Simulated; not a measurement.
Single-point calculation of HfS

HfS (2 atoms in the cell), computed with DFT PBEsol, scalar-relativistic, plane waves, PAW, PAW set soft_1, no spin polarisation.

The structure derives from a Materials Project entry. Figures and captions count atoms from 1; the log counts them from 0 in places.

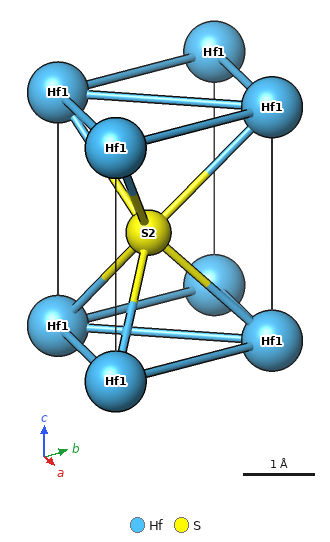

**Figure 1.** The structure (ball-and-stick view of the cell of the calculation, seen slightly off an axis; atoms are numbered from 1 in the order of the input). Near neighbours in the crystal (not all of them lie inside the picture): Hf has 6 Hf at 3.12 Å and 6 S at 2.48 Å; S has 6 Hf at 2.48 Å.

### Summary

```csv
quantity,value
outcome,converged
space group (tolerance 0.01 Å),P-6m2 (187)
electrons treated,32
free energy,−16486.5712 eV
Fermi energy,20.606 eV
gap on the k-point mesh,none (metallic)
pressure,30.71 GPa
largest force (length of the vector),under 0.001 eV/Å
hardware,"1 thread of Arm Neoverse V2, 24 GiB of memory available, shared host"
wall time,15 s
peak memory,0.4 GiB
```

Warnings of the run: the PAW datasets were made with another functional. Spin–orbit coupling is left out, which matters for Hf. The cell is under a pressure of 31 GPa at this level, so it is not at its equilibrium volume.

### Input file
```yaml
crystal:
  lattice:
    - [3.1224, 0.0, 0.0]
    - [-1.5612, 2.7040777208, 0.0]
    - [0.0, 0.0, 3.4091084925]
  atoms:
    - { symbol: Hf, position: [0.0, 0.0, 0.0] }
    - { symbol: S, position: [0.6666666667, 0.3333333333, 0.5] }
basis:
  ecutwfc: 420
kpoints:
  mp_grid: { grid: [15, 15, 14] }
hamiltonian:
  xc: pbesol
  pseudopotentials: { kind: paw, paw: { folder: soft_1 } }
scf:
  occupations: { method: gaussian, width: 0.15 }
output:
  forces: true
  stress: true
  eigenvalues: true
  write_density: true
  write_potential: true
  elf: true
  volumetric_format: npy
```

Run as:
```bash
dft run input.yaml --threads 1 --pin off --max-ram 2048MiB --backend cpu --events-out ev --progress --plain --runs-dir out
```

### Output
```
Warning: [file] the record states the generating functional pbe (its physics header spells it `PBE`), which answers neither for hamiltonian.xc's functional nor for the pbesol family's — results may be inconsistent (PPs are generated against a specific XC)
Warning: [file] the record states the generating functional pbe (its physics header spells it `PBE`), which answers neither for hamiltonian.xc's functional nor for the pbesol family's — results may be inconsistent (PPs are generated against a specific XC)
Engine: dft, aarch64-unknown-linux-gnu
Pseudopotentials: kind: paw
Pseudopotential: Hf, paw, valence charge 26, recommended cutoff 420 eV (normal), [file]
Pseudopotential: S, paw, valence charge 6, recommended cutoff 420 eV (normal), [file]
Functional definition: PBEsol
  exchange = pbesol_x
  correlation = pbesol_c
Crystal: 2 atoms, lattice volume = 28.784 Å³
Basis set: ecut = 420 eV, 563 PW (Γ), exchange–correlation on 48×48×48 points (8 copies of the dense FFT grid, shifted against one another)
Bands: 20, of which v1, the nominal top of the filled ones, is band 16 counted from 1 (15 counted from 0)
Symmetry: 12 space group operations
Space group: P-6m2 (ITA 187), of the structure as read, at distance tolerance 3.1e-5 Å
k-points: 216 of 3150 (time reversal used)
Non-local potential: Hf, projectors of the file, l = 0: 3, l = 1: 2, l = 2: 2, l = 3: 3
Non-local potential: S, projectors of the file, l = 0: 2, l = 1: 2, l = 2: 1
PAW form: soft (Blöchl's): semilocal exchange-correlation on the pseudo side does not see the compensation charge
PAW frozen core: Hf, regenerated for the run's functional, and the local potential with it (the file was generated under x = pbe(κ = 0.804, μ = 0.2195149727645171), c = pbe(β = 0.06672455060314922))
PAW frozen core: S, regenerated for the run's functional, and the local potential with it (the file was generated under x = pbe(κ = 0.804, μ = 0.2195149727645171), c = pbe(β = 0.06672455060314922))
PAW one-centre angular grid: Hf, 590 points (default); XC on 64 Gauss nodes
PAW one-centre angular grid: S, 110 points (default); XC on 64 Gauss nodes
Initial density: superposition of atomic densities (chi_scale 0.1, normalization cell, long waves kept (reshape's long-wave potential 0.00 eV rms))
Initial wavefunctions: pseudopotential atomic-orbital guess
Functional: x = pbesol(κ = 0.804, μ = 0.12345679012345678), c = pbesol(β = 0.046)
SCF iter   1: F=—  HF=-16487.077520 eV  |F-HF|=—  |Δ(HF+E_count)|=         —  Δρ=5.70e-2  dr2=1.59e0  ethr=3.10e-3  ⟨swp⟩=5.4  Hψ=19709  notcnv=0
preconditioner: auto → none  [metal: Δε(μ)=0.029 eV  Ē_g=18.077 eV  σ=0.150 eV  W_gap=0.11  n_scr=8 (ndim 8)  ℏωp=37.9 eV  f_vac=0.000  D(μ)=0.09/eV (n_scr^D=0)  sad-step TF]
SCF iter   2: F=—  HF=-16486.748743 eV  |F-HF|=—  |Δ(HF+E_count)|=   3.29e-1  Δρ=3.12e-2  dr2=4.94e-1  ethr=3.10e-3  ⟨swp⟩=2.0  Hψ=6922  notcnv=0
SCF iter   3: F=—  HF=-16486.610437 eV  |F-HF|=—  |Δ(HF+E_count)|=   1.38e-1  Δρ=9.75e-3  dr2=2.05e-2  ethr=1.54e-3  ⟨swp⟩=2.4  Hψ=8199  notcnv=0
SCF iter   4: F=—  HF=-16486.570275 eV  |F-HF|=—  |Δ(HF+E_count)|=   4.02e-2  Δρ=2.99e-3  dr2=1.42e-3  ethr=6.40e-5  ⟨swp⟩=2.4  Hψ=10856  notcnv=0
SCF iter   5: F=—  HF=-16486.571295 eV  |F-HF|=—  |Δ(HF+E_count)|=   1.02e-3  Δρ=7.51e-4  dr2=2.06e-4  ethr=4.42e-6  ⟨swp⟩=2.0  Hψ=7706  notcnv=0
SCF iter   6: F=—  HF=-16486.571207 eV  |F-HF|=—  |Δ(HF+E_count)|=   8.84e-5  Δρ=1.52e-4  dr2=2.87e-6  ethr=6.44e-7  ⟨swp⟩=2.0  Hψ=7791  notcnv=0
SCF iter   7: F=—  HF=-16486.571210 eV  |F-HF|=—  |Δ(HF+E_count)|=   2.69e-6  Δρ=3.66e-5  dr2=2.96e-7  ethr=8.98e-9  ⟨swp⟩=2.3  Hψ=7882  notcnv=0
SCF iter   8: F=-16486.571210 eV  HF=-16486.571210 eV  |F-HF|=7.97e-10  |Δ(HF+E_count)|=   7.21e-8  Δρ=2.41e-6  dr2=1.21e-9  ethr=3.13e-10  ⟨swp⟩=11.3  Hψ=34657  notcnv=0
SCF 1 converged in 8 iterations: F = -16486.571210 eV  dr2 = 1.21e-9
  greatest PAW one-centre occupation: 0.998 electrons in one spin orbital (limit 2), on the Hf atom at site 0 (counted from 0), in its partial waves of l = 0
```

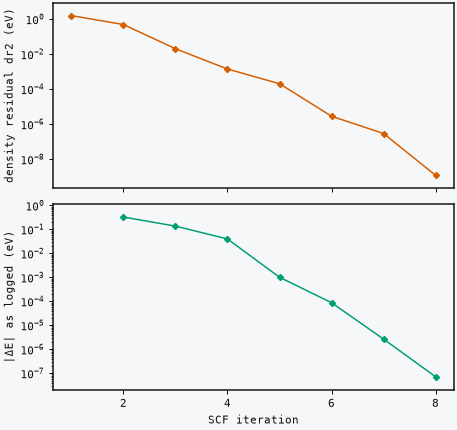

**Figure 2.** Convergence of the self-consistent field: density residual dr2 and size of the energy change against the SCF iteration. The residual falls at every step.

```
SCF converged after 8 iterations
Free energy (F): -16486.571210 eV
Harris-Foulkes:  -16486.571210 eV  (|F-HF|=7.97e-10)
Internal energy: -16486.570151 eV  (E = F + TS)
E sigma→0 (E₀):  -16486.570680 eV
Entropy (-TS):   -0.001059 eV (-0.529 meV/atom)
Fermi energy:    20.606205 eV
--- Per-component energies (eV) ---
  E_band       = 117.426122
  E_kinetic    = 530.246241
  E_local      = -6495.393479  (includes V_loc(G=0)·N_el)
  E_nonlocal   = 101.023068
  E_hartree    = 3201.218269
  E_xc         = -359.053871
  E_vxc        = -345.843994  (∫ρ·V_xc dr)
  E_paw        = -8170.332620  (= ΣΔE_a)
  E_vpaw       = -75.041179  (= ΣTr[D̂ρ^β])
  E_aug_tail   = 0.000089  (compensation charges beyond the density's cutoff)
  E_ewald      = -5295.590853
  E_core_change = 1.313006  (= ΣΔE_core)
  E_smearing   = -0.001059  (= −TS)
  E_closure    = -0.000000  (closes the sum)
  Σ components = -16486.571210   (vs F -16486.571210, Δ=0.00e0)
--- Forces (eV/Å), atoms counted from 1 ---
  atom   1  Hf     0.00000000     0.00000000     0.00000000
  atom   2  S     -0.00000000     0.00000000     0.00000000
  max |Σ_I F_I| component: 1.30e-16 eV/Å
--- Stress (GPa, compression-positive) ---
       34.228690      -0.000000       0.000000
        0.000000      34.228690       0.000000
        0.000000       0.000000      23.673293
  P = ⅓ Tr σ = 30.7102 GPa (307.102 kbar)
--- Band table (eV; the first three rows and the last of 216) ---
  k-point 0: bands = ["-41.3125", "-10.2430", "-9.6986", "-9.6986", "3.5068", "8.7488", "8.7747", "8.7747", "8.7779", "8.7779", "8.7886", "8.8944", "16.6270", "16.7056", "17.1503", "17.1503", "23.8232", "23.8232", "24.1211", "24.2285"]
  k-point 1: bands = ["-41.3120", "-10.2643", "-9.6972", "-9.6972", "3.5890", "8.7471", "8.7724", "8.7724", "8.7804", "8.7804", "8.7886", "8.8944", "15.7046", "17.1807", "17.1807", "17.5803", "23.0956", "23.0956", "24.2411", "24.9013"]
  k-point 2: bands = ["-41.3106", "-10.3231", "-9.6934", "-9.6934", "3.8264", "8.7425", "8.7683", "8.7683", "8.7851", "8.7851", "8.7882", "8.8944", "14.7055", "17.2663", "17.2663", "18.4698", "22.2860", "22.2860", "24.5639", "25.3751"]
  k-point 215: bands = ["-41.2416", "-10.3679", "-10.2768", "-10.1989", "5.9263", "8.7807", "8.7815", "8.7818", "8.7870", "8.8046", "8.8658", "8.9010", "12.5413", "14.1340", "15.4336", "20.3384", "23.9081", "25.5381", "25.9667", "27.5315"]
```

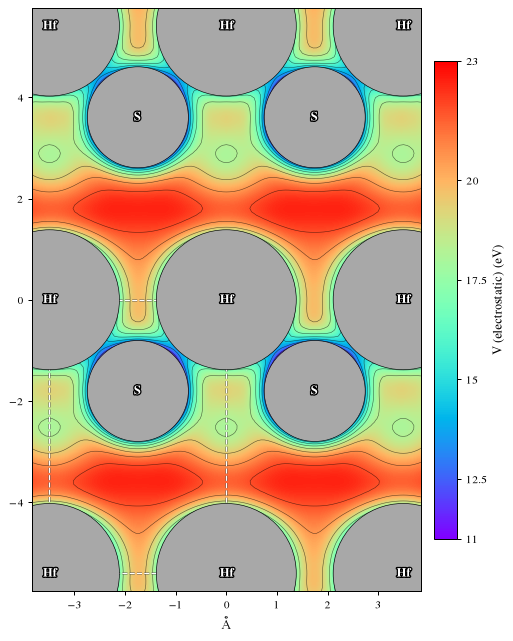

**Figure 3.** Electrostatic potential (local pseudopotential plus Hartree) felt by an electron on the (110) plane of the conventional cell. Grey discs, where drawn, cover atomic cores. Atoms in the plane: Hf and S. Outside the cores the potential energy rises away from the atoms and is highest about 1.8 Å from the nearest atoms; outside the discs it spans about 10 eV, and its zero is arbitrary. The fields are those of the smooth PAW valence density.

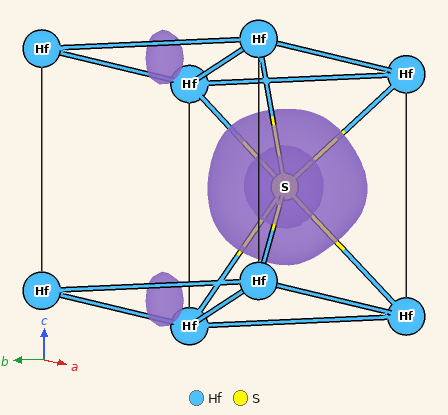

**Figure 4.** Isosurface of the electron localisation function at 0.65 (purple), seen at an oblique angle. Only the valence region is drawn (cores and ρ < 0.01 e/Å³ removed). Sticks mark near contacts. The outline is the cell set on symmetry axes. Profiles from the grid: Hf–S (2.51 Å): the ELF is about 0.25 at the midpoint (a polar contact without a shared pair, in a metal). Hf–Hf (3.12 Å): the ELF is about 0.30 at the midpoint (no shared electron pair).
